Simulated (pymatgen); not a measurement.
# Which form of P₄S₃I₂?

P₄S₃I₂ is shown here in two structures: orthorhombic Pnma with a = 9.399 Å, b = 16.343 Å and c = 6.657 Å, and triclinic P1̄ with a = 7.310 Å, b = 7.350 Å, c = 19.610 Å, α = 94.4°, β = 90.2° and γ = 90.9°. Both are simulations from the crystal structure: Cu Kα radiation (1.5418 Å), from 0° to 18°, kinematic theory, the atoms at rest. Lines under 1 % of the strongest are left out.

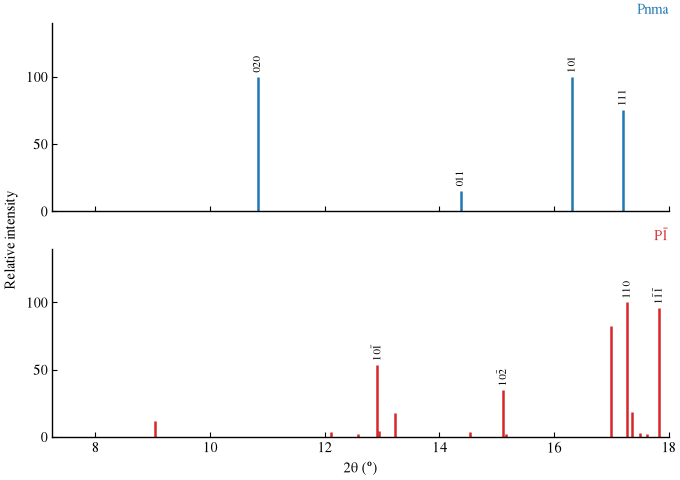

A line at 16.32° (100 %) points to Pnma: P1̄ has none within 0.6° of it. A line at 17.82° (96 %) points to P1̄: Pnma has none within 0.6° of it. The Pnma form takes 28.4 Å³ an atom, the P1̄ form 29.2 Å³. The simulation doesn't tell which of the two is stable.

What the underlying runs cost (pymatgen, X-ray powder pattern, P4S3I2): 2 runs, 1.1 to 1.2 s each, on 1 thread of Arm Neoverse V2, shared host.
